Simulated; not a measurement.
In doubt: one-shot GW on d or f shells is unsure (in some of the runs), so the values of those runs are not to be relied on; a part-filled 4f shell, where there is one, can sit in one of many states (in some of the runs), so energies may not be the lowest and differences between runs may mislead; derivatives with an open 4f shell can jump between states (in some of the runs), which bears on forces and vibrations.

System: BaNaCeNbO6 (F-43m).

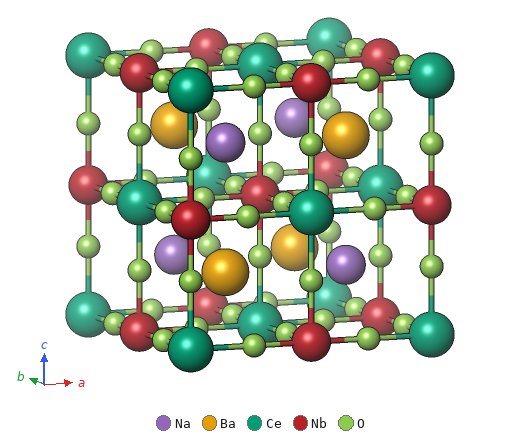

The structure (sodium purple, barium orange, cerium teal, niobium red, oxygen green). Some periodic images of atoms are drawn too.

```cif
data_structure
_symmetry_space_group_name_H-M 'P 1'
_symmetry_Int_Tables_number 1
_cell_length_a 6.0281
_cell_length_b 6.0281
_cell_length_c 6.0281
_cell_angle_alpha 60.000
_cell_angle_beta 60.000
_cell_angle_gamma 60.000
_cell_volume 154.89
loop_
_atom_site_label
_atom_site_type_symbol
_atom_site_fract_x
_atom_site_fract_y
_atom_site_fract_z
_atom_site_occupancy
Na1 Na 0.25000 0.25000 0.25000 1
Ba2 Ba 0.75000 0.75000 0.75000 1
Ce3 Ce 0.00000 0.00000 0.00000 1
Nb4 Nb 0.50000 0.50000 0.50000 1
O5 O 0.73710 0.26290 0.26290 1
O6 O 0.26290 0.73710 0.73710 1
O7 O 0.73710 0.73710 0.26290 1
O8 O 0.26290 0.26290 0.73710 1
O9 O 0.26290 0.73710 0.26290 1
O10 O 0.73710 0.26290 0.73710 1
```

The cell and positions are those that the Materials Project relaxed with its own functionals (PBE, PBE+U or r2SCAN), kept fixed. In the band run's own cell and settings the largest force is 0.41 eV/Å. Spin-orbit coupling is left out unless a run names it.

Gaps computed with an electronic-structure code without a self-energy: PBEsol 2.03 eV, PBE 2.02 eV, PBE+SOC 1.94 eV, HSE06 3.79 eV and DDH-PBE0 3.81 eV.

Estimate the G0W0@PBE gap with 4×4×4 mesh, 849 empty bands, screening to 180 eV, PAW set soft_1 files.

About 4.32 eV: on its mesh the run moves the gap from 2.02 eV by +2.30 eV. Among the scalar-relativistic levels given, DDH-PBE0 is nearest (−0.51 eV). Spin-orbit coupling is not in that value; its −0.08 eV at the PBE level would bring it to about 4.24 eV. Bands and cutoff are finite, so the gap is not at the basis limit. The miss can reach some tenths of an eV and take either sign; the mesh is an error of its own. Empty 4f levels lie among the conduction bands. Their place in the start is unsure; it enters the screening, and the edge itself where they lie low. The runs have no spin polarisation. For a closed low-spin shell that is the natural state; where a d or f shell is open it is a constraint, and the gap is then not the crystal's own. The compound holds f electrons or empty f levels, where one-shot G0W0 is unsure. The many-body steps are scalar-relativistic: spin-orbit coupling is not in them. The program marks a band-edge row as in doubt, so the gap is less sure than its digits.

Measured cost of this study's runs, whether or not they are used above (BaNaCeNbO6, 10 atoms, cutoff 420 eV), all on 1 × NVIDIA H100 80GB HBM3 (shared by up to 6 runs) with 2 threads of AMD EPYC 7R13 (Zen 3), shared host:

| run | level | k-mesh | empty bands | screening cutoff | frequencies | wall time |
| --- | --- | --- | --- | --- | --- | --- |
| SCF and bands | PBE | 6×6×6 | – | – | – | 14 s |
| G0W0 | PBE | 4×4×4 | 849 | 180 eV | contour deformation | 51 s |
| SCF and bands | HSE06 | 4×4×4 | – | – | – | 48 s |
| SCF and bands | PBE, spin-orbit | 6×6×6 | – | – | – | 14 s |
| SCF and bands | PBEsol | 6×6×6 | – | – | – | 6.4 s |
| SCF and bands | dielectric-dependent PBE0 | 4×4×4 | – | – | – | 80 s |

[Paths, hosts, dates, memory and timing lines, banners, echoed tables and standing remarks are left out of the program output.]

[Logs are printed without paths, hosts, clocks, repeated set-up lines and the standing remarks that a program may print on its own settings, such as how far it seeks lower states.]

[Runs of the session that timed out or met a known fault of the program may be left out.]

[Cells called generated may have been cut or substituted from an entry of the Crystallography Open Database or the Materials Project.]

[Hosts, paths, dates, database ids (printed as entryN), source tags and the programs' standing remarks are cut or masked in the printed files.]
